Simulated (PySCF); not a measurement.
# Solver options tried on CaI⁺

Aim: find out which solver settings change the answer for CaI⁺.

Program: PySCF 2.14.0. Level of theory: method and basis as typed in the scripts. These are calculated values, not measurements.

4 further runs of the same task are left out: 2 for a known fault of the program, 2 that didn't finish.

### 1 The system as given

CaI⁺: 2 atoms, charge 1, spin multiplicity 1.

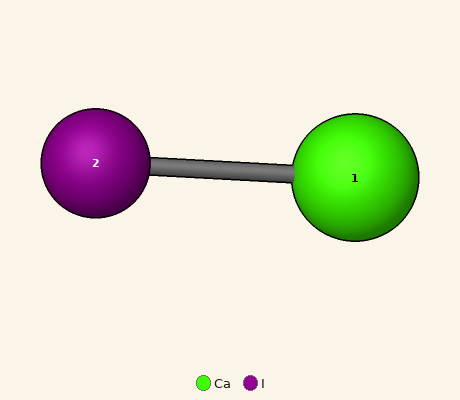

Start geometry, drawn with calcium green, iodine purple; atoms are numbered from 1 in the order of the file.

### 2 Base script

Input file input.py:

```python
from pyscf import gto, dft
from pyscf.prop.polarizability import rhf as pol

mol = gto.M(
    atom='Ca 0 0 0; I 0 0 2.79',
    basis='sbkjc',
    ecp={'Ca': 'sbkjc', 'I': 'sbkjc'},
    charge=1,
    spin=0,
    verbose=4,
)
mf = dft.RKS(mol, xc='pbe0')
mf.kernel()
print('polarizability (a.u.)')
print(pol.Polarizability(mf).polarizability().round(4))
mf.dip_moment()
print('orbital energies (hartree):', mf.mo_energy[..., max(0, mol.nelec[1]-3):mol.nelec[0]+3].round(4))
```

The run is started by

```sh
$ OMP_NUM_THREADS=1 python input.py
```

Its log is not repeated here.

Base result: E(SCF) = -11.900884 Eh, 7 cycles, α(xx, yy, zz) = 36.3, 36.3, 92.3 bohr³.

The bond length is a typed value, not an optimised one. The dipole of an ion depends on the origin.

### 3 Smearing width 0.01 hartree

Variant 1 changes smearing width: none → 0.01 hartree; step after the SCF: polarizability → none.

Input file input.py:

```python
from pyscf import gto, dft, scf

mol = gto.M(
    atom='Ca 0 0 0; I 0 0 2.79',
    basis='sbkjc',
    ecp={'Ca': 'sbkjc', 'I': 'sbkjc'},
    charge=1,
    spin=0,
    verbose=4,
)
mf = dft.RKS(mol, xc='pbe0')
mf = scf.addons.smearing_(mf, sigma=0.01, method='fermi')
mf.kernel()
mf.dip_moment()
print('orbital energies (hartree):', mf.mo_energy[..., max(0, mol.nelec[1]-3):mol.nelec[0]+3].round(4))
```

The run is started by

```sh
$ OMP_NUM_THREADS=1 python input.py
```

What it wrote:

```text
PySCF version 2.14.0

[INPUT] verbose = 4
[INPUT] num. atoms = 2
[INPUT] num. electrons = 8
[INPUT] charge = 1
[INPUT] spin (= nelec alpha-beta = 2S) = 0
[INPUT] symmetry False subgroup None
[INPUT] Mole.unit = angstrom
[INPUT] Symbol           X                Y                Z      unit          X                Y                Z       unit  Magmom
[INPUT]  1 Ca     0.000000000000   0.000000000000   0.000000000000 AA    0.000000000000   0.000000000000   0.000000000000 Bohr   0.0
[INPUT]  2 I      0.000000000000   0.000000000000   2.790000000000 AA    0.000000000000   0.000000000000   5.272335887537 Bohr   0.0

nuclear repulsion = 2.65536951716129
number of shells = 8
number of NR pGTOs = 36
number of NR cGTOs = 16
basis = sbkjc
ecp = {'Ca': 'sbkjc', 'I': 'sbkjc'}

******** <class 'pyscf.scf.smearing.SmearingRKS'> ********
method = SmearingRKS
initial guess = minao
damping factor = 0
level_shift factor = 0
DIIS = <class 'pyscf.scf.diis.CDIIS'>
diis_start_cycle = 1
diis_space = 8
diis_damp = 0
SCF conv_tol = 1e-09
SCF conv_tol_grad = None
SCF max_cycles = 50
direct_scf = True
direct_scf_tol = 1e-13
XC library pyscf.dft.libxc version 7.0.0
    S. Lehtola, C. Steigemann, M. J.T. Oliveira, and M. A.L. Marques.,  SoftwareX 7, 1–5 (2018)
XC functionals = pbe0
    C. Adamo and V. Barone.,  J. Chem. Phys. 110, 6158 (1999)
    M. Ernzerhof and G. E. Scuseria.,  J. Chem. Phys. 110, 5029 (1999)
radial grids:
    Treutler-Ahlrichs [JCP 102, 346 (1995); DOI:10.1063/1.469408] (M4) radial grids

becke partition: Becke, JCP 88, 2547 (1988); DOI:10.1063/1.454033
pruning grids: <function nwchem_prune>
grids dens level: 3
symmetrized grids: False
atomic radii adjust function: <function treutler_atomic_radii_adjust>
small_rho_cutoff = 0
Set gradient conv threshold to 3.16228e-05
Initial guess from minao.
tot grids = 42384
init E= -11.8654969762384
    sigma = 0.01  Optimized mu = -0.152293156697  entropy = 0.307619074621
    Total E(T) = -11.8871807492132  Free energy = -11.8902569399594  E0 = -11.8887188445863
cycle= 1 E= -11.8871807492132  delta_E= -0.0217  |g|= 0.114  |ddm|= 2.64
    sigma = 0.01  Optimized mu = -0.359271783366  entropy = 0.0563387839153
    Total E(T) = -11.8984160577365  Free energy = -11.8989794455756  E0 = -11.8986977516561
cycle= 2 E= -11.8984160577365  delta_E= -0.0112  |g|= 0.0316  |ddm|= 0.486
    sigma = 0.01  Optimized mu = -0.339396267047  entropy = 0.147344374902
    Total E(T) = -11.8991869299758  Free energy = -11.9006603737248  E0 = -11.8999236518503
cycle= 3 E= -11.8991869299758  delta_E= -0.000771  |g|= 0.0149  |ddm|= 0.183
    sigma = 0.01  Optimized mu = -0.342369102629  entropy = 0.104137932455
    Total E(T) = -11.8999882391576  Free energy = -11.9010296184821  E0 = -11.9005089288199
cycle= 4 E= -11.8999882391576  delta_E= -0.000801  |g|= 0.000689  |ddm|= 0.0568
    sigma = 0.01  Optimized mu = -0.341974619472  entropy = 0.103725768511
    Total E(T) = -11.8999940280108  Free energy = -11.9010312856959  E0 = -11.9005126568533
cycle= 5 E= -11.8999940280108  delta_E= -5.79e-06  |g|= 6.32e-05  |ddm|= 0.00509
    sigma = 0.01  Optimized mu = -0.341949122718  entropy = 0.103497744448
    Total E(T) = -11.8999963202622  Free energy = -11.9010312977067  E0 = -11.9005138089845
cycle= 6 E= -11.8999963202622  delta_E= -2.29e-06  |g|= 1.73e-05  |ddm|= 0.000505
    sigma = 0.01  Optimized mu = -0.341940550355  entropy = 0.103522372809
    Total E(T) = -11.8999960745253  Free energy = -11.9010312982534  E0 = -11.9005136863894
cycle= 7 E= -11.8999960745253  delta_E= 2.46e-07  |g|= 5.73e-07  |ddm|= 8.4e-05
    sigma = 0.01  Optimized mu = -0.34194048502  entropy = 0.103521745187
    Total E(T) = -11.8999960808017  Free energy = -11.9010312982536  E0 = -11.9005136895277
cycle= 8 E= -11.8999960808017  delta_E= -6.28e-09  |g|= 4.54e-08  |ddm|= 2.22e-06
    sigma = 0.01  Optimized mu = -0.341940464291  entropy = 0.10352171577
    Total E(T) = -11.8999960810959  Free energy = -11.9010312982536  E0 = -11.9005136896748
cycle= 9 E= -11.8999960810959  delta_E= -2.94e-10  |g|= 3.62e-09  |ddm|= 1.78e-07
    sigma = 0.01  Optimized mu = -0.341940464281  entropy = 0.103521713313
    Total E(T) = -11.8999960811205  Free energy = -11.9010312982536  E0 = -11.900513689687
Extra cycle  E= -11.8999960811205  delta_E= -2.46e-11  |g|= 4.23e-10  |ddm|= 4.56e-09
converged SCF energy = -11.8999960811205

WARN: System has nonzero charge 1; the dipole moment is origin-dependent.
Location of origin: [0. 0. 0.]

Dipole moment(X, Y, Z, Debye): -0.00000,  0.00000, -7.78635
orbital energies (hartree): [-0.4407 -0.405  -0.405  -0.286  -0.2001 -0.2001]
```

It took 0.93 s on 1 thread of Arm Neoverse V2, shared host.

This run: E(SCF) = -11.899996 Eh (+0.0242 eV from the base), 9 cycles.

The energy is that at the smeared occupations, without the entropy term.

### 4 Initial guess 1e

Variant 2 changes initial guess: minao → 1e.

input.py, as its differences from that of step 2:

```diff
@@ -12,2 +12,3 @@
 mf = dft.RKS(mol, xc='pbe0')
+mf.init_guess = '1e'
 mf.kernel()
```

The run is started by

```sh
$ OMP_NUM_THREADS=1 python input.py
```

What it wrote:

```text
PySCF version 2.14.0

[INPUT] verbose = 4
[INPUT] num. atoms = 2
[INPUT] num. electrons = 8
[INPUT] charge = 1
[INPUT] spin (= nelec alpha-beta = 2S) = 0
[INPUT] symmetry False subgroup None
[INPUT] Mole.unit = angstrom
[INPUT] Symbol           X                Y                Z      unit          X                Y                Z       unit  Magmom
[INPUT]  1 Ca     0.000000000000   0.000000000000   0.000000000000 AA    0.000000000000   0.000000000000   0.000000000000 Bohr   0.0
[INPUT]  2 I      0.000000000000   0.000000000000   2.790000000000 AA    0.000000000000   0.000000000000   5.272335887537 Bohr   0.0

nuclear repulsion = 2.65536951716129
number of shells = 8
number of NR pGTOs = 36
number of NR cGTOs = 16
basis = sbkjc
ecp = {'Ca': 'sbkjc', 'I': 'sbkjc'}

******** <class 'pyscf.dft.rks.RKS'> ********
method = RKS
initial guess = 1e
damping factor = 0
level_shift factor = 0
DIIS = <class 'pyscf.scf.diis.CDIIS'>
diis_start_cycle = 1
diis_space = 8
diis_damp = 0
SCF conv_tol = 1e-09
SCF conv_tol_grad = None
SCF max_cycles = 50
direct_scf = True
direct_scf_tol = 1e-13
XC library pyscf.dft.libxc version 7.0.0
    S. Lehtola, C. Steigemann, M. J.T. Oliveira, and M. A.L. Marques.,  SoftwareX 7, 1–5 (2018)
XC functionals = pbe0
    C. Adamo and V. Barone.,  J. Chem. Phys. 110, 6158 (1999)
    M. Ernzerhof and G. E. Scuseria.,  J. Chem. Phys. 110, 5029 (1999)
radial grids:
    Treutler-Ahlrichs [JCP 102, 346 (1995); DOI:10.1063/1.469408] (M4) radial grids

becke partition: Becke, JCP 88, 2547 (1988); DOI:10.1063/1.454033
pruning grids: <function nwchem_prune>
grids dens level: 3
symmetrized grids: False
atomic radii adjust function: <function treutler_atomic_radii_adjust>
small_rho_cutoff = 0
Set gradient conv threshold to 3.16228e-05
Initial guess from hcore.
  HOMO = -2.98411087258066  LUMO = -1.75932992509211  gap/eV = 33.32799
tot grids = 42384
init E= -11.3278678897022
  HOMO = -0.20081986738421  LUMO = -0.190224034783995  gap/eV = 0.28833
cycle= 1 E= -9.27937148733077  delta_E= 2.05  |g|= 1.77  |ddm|= 4.81
  HOMO = -1.25854742601323  LUMO = -0.36437679712367  gap/eV = 24.33162
cycle= 2 E= -11.4989115622911  delta_E= -2.22  |g|= 0.699  |ddm|= 4.26
  HOMO = -0.396259029405903  LUMO = -0.234453912572795  gap/eV = 4.40294
cycle= 3 E= -11.8927265649326  delta_E= -0.394  |g|= 0.074  |ddm|= 2.49
  HOMO = -0.398342492142619  LUMO = -0.279481406914261  gap/eV = 3.23437
cycle= 4 E= -11.9007333545274  delta_E= -0.00801  |g|= 0.0125  |ddm|= 0.339
  HOMO = -0.402558192450693  LUMO = -0.283596631428574  gap/eV = 3.23711
cycle= 5 E= -11.9008781388878  delta_E= -0.000145  |g|= 0.00252  |ddm|= 0.0455
  HOMO = -0.404164922392393  LUMO = -0.284837490801318  gap/eV = 3.24706
cycle= 6 E= -11.9008839777887  delta_E= -5.84e-06  |g|= 0.000281  |ddm|= 0.00983
  HOMO = -0.404313962042043  LUMO = -0.284964519107317  gap/eV = 3.24766
cycle= 7 E= -11.9008840621707  delta_E= -8.44e-08  |g|= 1.08e-05  |ddm|= 0.00123
  HOMO = -0.404314801986484  LUMO = -0.284967880296294  gap/eV = 3.24760
cycle= 8 E= -11.9008840623416  delta_E= -1.71e-10  |g|= 1.19e-06  |ddm|= 4.95e-05
  HOMO = -0.404315593020579  LUMO = -0.284967691387043  gap/eV = 3.24762
Extra cycle  E= -11.900884062342  delta_E= -3.64e-13  |g|= 1.22e-06  |ddm|= 6.52e-06
converged SCF energy = -11.900884062342
polarizability (a.u.)
Isotropic polarizability 54.9739115845
Polarizability anisotropy 55.9871399178
[[36.3115  0.     -0.    ]
 [ 0.     36.3115  0.    ]
 [-0.      0.     92.2987]]

WARN: System has nonzero charge 1; the dipole moment is origin-dependent.
Location of origin: [0. 0. 0.]

Dipole moment(X, Y, Z, Debye): -0.00000,  0.00000, -7.87339
orbital energies (hartree): [-0.4401 -0.4043 -0.4043 -0.285  -0.1998 -0.1998]
```

It took 1.2 s on 1 thread of Arm Neoverse V2, shared host.

Result: E(SCF) = -11.900884 Eh (no change), 8 cycles, α(xx, yy, zz) = 36.3, 36.3, 92.3 bohr³.

### 5 Point-group symmetry on

Variant 3 changes point-group symmetry: off → on.

input.py, as its differences from that of step 2:

```diff
@@ -9,2 +9,3 @@
     spin=0,
+    symmetry=True,
     verbose=4,
```

The run is started by

```sh
$ OMP_NUM_THREADS=1 python input.py
```

What it wrote:

```text
PySCF version 2.14.0

[INPUT] verbose = 4
[INPUT] num. atoms = 2
[INPUT] num. electrons = 8
[INPUT] charge = 1
[INPUT] spin (= nelec alpha-beta = 2S) = 0
[INPUT] symmetry True subgroup None
[INPUT] Mole.unit = angstrom
[INPUT] Symbol           X                Y                Z      unit          X                Y                Z       unit  Magmom
[INPUT]  1 Ca     0.000000000000   0.000000000000   0.000000000000 AA    0.000000000000   0.000000000000   0.000000000000 Bohr   0.0
[INPUT]  2 I      0.000000000000   0.000000000000   2.790000000000 AA    0.000000000000   0.000000000000   5.272335887537 Bohr   0.0

nuclear repulsion = 2.65536951716129
point group symmetry = Coov
symmetry origin: [0.        0.        3.8278603]
symmetry axis x: [1. 0. 0.]
symmetry axis y: [0. 1. 0.]
symmetry axis z: [0. 0. 1.]
num. orbitals of irrep A1 = 8
num. orbitals of irrep E1x = 4
num. orbitals of irrep E1y = 4
number of shells = 8
number of NR pGTOs = 36
number of NR cGTOs = 16
basis = sbkjc
ecp = {'Ca': 'sbkjc', 'I': 'sbkjc'}

******** <class 'pyscf.dft.rks_symm.SymAdaptedRKS'> ********
method = SymAdaptedRKS
initial guess = minao
damping factor = 0
level_shift factor = 0
DIIS = <class 'pyscf.scf.diis.CDIIS'>
diis_start_cycle = 1
diis_space = 8
diis_damp = 0
SCF conv_tol = 1e-09
SCF conv_tol_grad = None
SCF max_cycles = 50
direct_scf = True
direct_scf_tol = 1e-13
XC library pyscf.dft.libxc version 7.0.0
    S. Lehtola, C. Steigemann, M. J.T. Oliveira, and M. A.L. Marques.,  SoftwareX 7, 1–5 (2018)
XC functionals = pbe0
    C. Adamo and V. Barone.,  J. Chem. Phys. 110, 6158 (1999)
    M. Ernzerhof and G. E. Scuseria.,  J. Chem. Phys. 110, 5029 (1999)
radial grids:
    Treutler-Ahlrichs [JCP 102, 346 (1995); DOI:10.1063/1.469408] (M4) radial grids

becke partition: Becke, JCP 88, 2547 (1988); DOI:10.1063/1.454033
pruning grids: <function nwchem_prune>
grids dens level: 3
symmetrized grids: True
atomic radii adjust function: <function treutler_atomic_radii_adjust>
small_rho_cutoff = 0
Freeze 0 electrons in irreps []
    8 free electrons in irreps A1 E1x E1y
Set gradient conv threshold to 3.16228e-05
Initial guess from minao.
tot grids = 42384
init E= -11.8654969762384
HOMO (E1y) = -0.202350424515821  LUMO (A1) = -0.109402660724446  gap/eV = 2.52924
cycle= 1 E= -11.8908027692036  delta_E= -0.0253  |g|= 0.119  |ddm|= 2.65
HOMO (E1y) = -0.425100425776507  LUMO (A1) = -0.294470693710045  gap/eV = 3.55462
cycle= 2 E= -11.8995204062837  delta_E= -0.00872  |g|= 0.045  |ddm|= 0.476
HOMO (E1y) = -0.397999367935533  LUMO (A1) = -0.286492192439158  gap/eV = 3.03426
cycle= 3 E= -11.9005946912871  delta_E= -0.00107  |g|= 0.0196  |ddm|= 0.156
HOMO (E1y) = -0.404576102268057  LUMO (A1) = -0.28540763315253  gap/eV = 3.24274
cycle= 4 E= -11.9008828602851  delta_E= -0.000288  |g|= 0.000853  |ddm|= 0.0521
HOMO (E1y) = -0.40435033755994  LUMO (A1) = -0.285028660535346  gap/eV = 3.24691
cycle= 5 E= -11.9008840488997  delta_E= -1.19e-06  |g|= 7.34e-05  |ddm|= 0.0045
HOMO (E1y) = -0.404322919604133  LUMO (A1) = -0.284971181443981  gap/eV = 3.24773
cycle= 6 E= -11.9008840620989  delta_E= -1.32e-08  |g|= 1.83e-05  |ddm|= 0.000547
HOMO (E1y) = -0.404315108625748  LUMO (A1) = -0.284967812931444  gap/eV = 3.24761
cycle= 7 E= -11.9008840623429  delta_E= -2.44e-10  |g|= 3.63e-07  |ddm|= 5.62e-05
HOMO (E1y) = -0.404315245086747  LUMO (A1) = -0.284967676558583  gap/eV = 3.24761
Extra cycle  E= -11.900884062343  delta_E= -1.3e-13  |g|= 2.84e-07  |ddm|= 2.38e-06
converged SCF energy = -11.900884062343
polarizability (a.u.)
Isotropic polarizability 54.9741057611
Polarizability anisotropy 55.9872830237
[[36.3117  0.     -0.    ]
 [ 0.     36.3117 -0.    ]
 [-0.     -0.     92.299 ]]

WARN: System has nonzero charge 1; the dipole moment is origin-dependent.
Location of origin: [0. 0. 0.]

Dipole moment(X, Y, Z, Debye):  0.00000,  0.00000, -7.87338
orbital energies (hartree): [-0.4401 -0.4043 -0.4043 -0.285  -0.1998 -0.1998]
```

It took 1.2 s on 1 thread of Arm Neoverse V2, shared host.

This run: E(SCF) = -11.900884 Eh (no change), 7 cycles, α(xx, yy, zz) = 36.3, 36.3, 92.3 bohr³.

[end of part 1 of 2]
